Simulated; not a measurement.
# EuBi2BrO4: which magnetic order is lowest, part 2 of 2

Wanted: the moments of EuBi2BrO4 and the energy of each order that was tried.

Plane-wave spin-polarised DFT; first run at LDA with U = 3.6 eV on Eu f; each input names its own settings.

So far. Step 2 (Order 1, typed as ferro +): The run ends ferromagnetic, with moments up to 5.96 μB. Step 3 (Run 2 (antiferro q=(1/2,1/2,0) +−)): The run ends antiferromagnetic, with moments up to 5.96 μB, 0.368 meV an atom below the first run in free energy.

In doubt: couplings from runs with rigid moments are approximate, which bears on exchange couplings and what follows from them.

**4. Start 3: antiferro q=(0,1/2,0) +−**

Level of this step: LDA with U = 3.6 eV on Eu f; plane-wave spin-polarised DFT, collinear, default PAW files, self-consistent single point.

A self-consistent run from these starting moments shows which magnetic state they lead to.

This order needs a doubled cell of 16 atoms.

This run holds the same structure in another cell (a 7.802 → 3.901 Å, b 5.517 → 7.802 Å, γ 45.0 → 90.0°).

input.yaml

```yaml
crystal:
  lattice:
    - [3.9012, 0.0, 0.0]
    - [0.0, 7.8024, 0.0]
    - [0.0, 0.0, 9.179]
  atoms:
    - { symbol: Eu, position: [0.0, 0.0, 0.0], spin: 7.0 }
    - { symbol: Eu, position: [0.0, 0.5, 0.0], spin: -7.0 }
    - { symbol: Bi, position: [0.5, 0.25, 0.7257] }
    - { symbol: Bi, position: [0.5, 0.75, 0.7257] }
    - { symbol: Bi, position: [0.5, 0.25, 0.2743] }
    - { symbol: Bi, position: [0.5, 0.75, 0.2743] }
    - { symbol: Br, position: [0.0, 0.0, 0.5] }
    - { symbol: Br, position: [0.0, 0.5, 0.5] }
    - { symbol: O, position: [0.5, 0.0, 0.847] }
    - { symbol: O, position: [0.5, 0.5, 0.847] }
    - { symbol: O, position: [0.0, 0.25, 0.847] }
    - { symbol: O, position: [0.0, 0.75, 0.847] }
    - { symbol: O, position: [0.5, 0.0, 0.153] }
    - { symbol: O, position: [0.5, 0.5, 0.153] }
    - { symbol: O, position: [0.0, 0.25, 0.153] }
    - { symbol: O, position: [0.0, 0.75, 0.153] }
magnetization:
  spin_polarized: true
kpoints:
  mp_grid: { grid: [8, 4, 4] }
hamiltonian:
  xc: lda
  hubbard:
    sites: [{ species: Eu, l: f, u_eff: 3.6 }]
    projectors: ortho-atomic
scf:
  occupations: { method: fermi_dirac, width: 0.1 }
  lower_state_search: "off"
checkpoint:
  write: ground.run
  compress: false
  write_wavefunctions: false
  write_every: 100000
```

Run with:

```sh
dft run input.yaml --threads 4 --pin off --max-ram 8192MiB --backend cpu --events-out ev --progress --plain --runs-dir out
```

Numbers of over 12 decimals in the logs are rounded to 6 here.

Log:

```text
[...]
Crystal: 16 atoms, lattice volume = 279.397 Å³
Basis set: ecut = 420 eV, 5441 PW (Γ)
Bands: 102, of which v1, the nominal top of the filled ones, is band 78 counted from 1 (77 counted from 0)
Symmetry: 8 space group operations
[...]
k-points: 45 of 128
[...]
Starting moments: Σ|m| = 14 μB on 2 of 16 sites
[...]
Free energy (F): -75312.925634 eV
[...]
Internal energy: -75312.920640 eV  (E = F + TS)
E sigma→0 (E₀):  -75312.923137 eV
Entropy (-TS):   -0.004994 eV (-0.312 meV/atom)
Fermi energy:    9.336642 eV
[...]
Occupation matrices written to <dir>
[key lines of the parts left out:]
SCF converged after 19 iterations
Magnetization: 0.0000 μB (78.0000 up, 78.0000 down)
```

It took 47 s on 4 threads of Arm Neoverse V1, shared host; peak memory 2.3 GiB.

Site moment by atom:

```
atom  site moment (μB)
 Eu1              5.96
 Eu2             -5.96
 Bi3              0.00
 Bi4              0.00
 Bi5              0.00
 Bi6              0.00
 Br7              0.00
 Br8              0.00
  O9             -0.03
 O10              0.03
 O11              0.00
 O12              0.00
 O13             -0.03
 O14              0.03
 O15              0.00
 O16              0.00
```

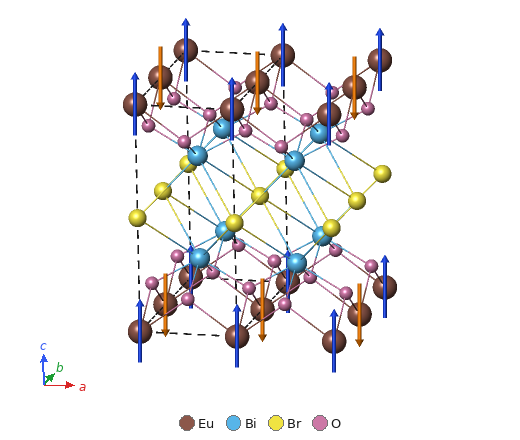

Site moment as arrows, the longest 5.96 μB. Up and down stand for the sign. Arrows give size and sign along the axis of quantisation, drawn up and down the page. The two directions have two colours. 2×1×1 cells are drawn. Some periodic images of atoms are drawn too.

The run ends antiferromagnetic, with moments up to 5.96 μB, 0.396 meV an atom below the first run in free energy.

**5. Ranking**

Lowest of the starts tried; no proof of the ground state. Ranking, by row:

```
               typed order        final state  order kept  energy over the lowest (meV an atom)  energy (meV a magnetic atom)  largest moment (μB)  net moment (μB a cell)  atoms
  antiferro q=(0,1/2,0) +-  antiferromagnetic         yes                                     0                             0                5.963                       0     16
antiferro q=(1/2,1/2,0) +-  antiferromagnetic         yes                                 0.028                         0.222                5.962                       0     16
                   ferro +      ferromagnetic         yes                                 0.396                         3.169                 5.96                   6.001      8
```

**6. Do the couplings give these energies?**

Couplings from a run on the lowest state (rigid moments), the nearest shells, then any above a tenth of the largest J:

```
 pair  distance (Å)  mean J (meV)  range within the shell (meV)
Eu–Eu          3.90        -0.494                             0
Eu–Eu          5.52        -0.243                             0
Eu–Eu          7.80        5.6e-4                             0
Eu–Eu          8.72      -0.00199                             0
Eu–Eu          9.18       -3.7e-4                             0
Eu–Eu          9.97        5.0e-5                             0
Eu–Eu         10.71       -8.2e-4                             0
```

With E = −Σ J e·e over ordered pairs, summed pair by pair out to 11.03 Å, the orders cost (meV a magnetic atom):

```
               typed order  self-consistent  from the couplings
  antiferro q=(0,1/2,0) +-              0.0                 0.0
antiferro q=(1/2,1/2,0) +-              0.2                 0.0
                   ferro +              3.2                 4.0
```

**7. Results**

* lowest state found: antiferromagnetic (typed antiferro q=(0,1/2,0) +−)
* largest site moment in that state: 5.96 μB
* net moment a cell in that state: 0 μB
* next state: antiferromagnetic, 0.222 meV a magnetic atom higher

What this shows: Of the runs that finished, the antiferromagnetic state from the start «antiferro q=(0,1/2,0) +−» lies lowest, with moments up to 5.96 μB, 0.22 meV a magnetic atom below the next, another antiferromagnetic state. The two lowest states lie so close that the mesh, the functional or spin–orbit coupling could swap them. The moments on Eu change by no more than 1 % between the orders, so they keep their size. A coupling run on the lowest state with moments reads a negative rotation (-0.14 meV a cell at q = (-0.50, 0.00, -0.50) of its cell, a point of a coarse mesh), so another order, collinear or not, may lie lower; for orders in the ranking the self-consistent energies outweigh this reading. The couplings rank the orders otherwise than the self-consistent runs; why was not tested. These are free energies at a smearing of 0.1 eV; extrapolated to zero width the step to the next state is 0.274 meV a magnetic atom.

To bear in mind: Only 3 distinct collinear end states were compared; further patterns, canted and longer-period orders are not in the ranking. The cell is a database entry; whether it is the phase that this substance takes at low temperature was not checked, so the results belong to this structure alone. The program's own search for lower states was off in the run that this rests on. Open f shells have many stationary orbital fillings and no spin–orbit coupling acts here, so the state need not be the lowest and spin-only moments miss the orbital part.

[Logs and program files are shortened in this print: banners, set-up blocks, solver, clock and traceback lines can be left out without a mark of their own.]

[Logs are printed without paths, hosts, clocks, repeated set-up lines and the standing remarks that a program may print on its own settings, such as how far it seeks lower states.]

[Hosts, paths, dates, database ids (printed as entryN), source tags and the programs' standing remarks are cut or masked in the printed files.]

[Where a cell is said to come from a database of computed structures, the database is the Materials Project.]
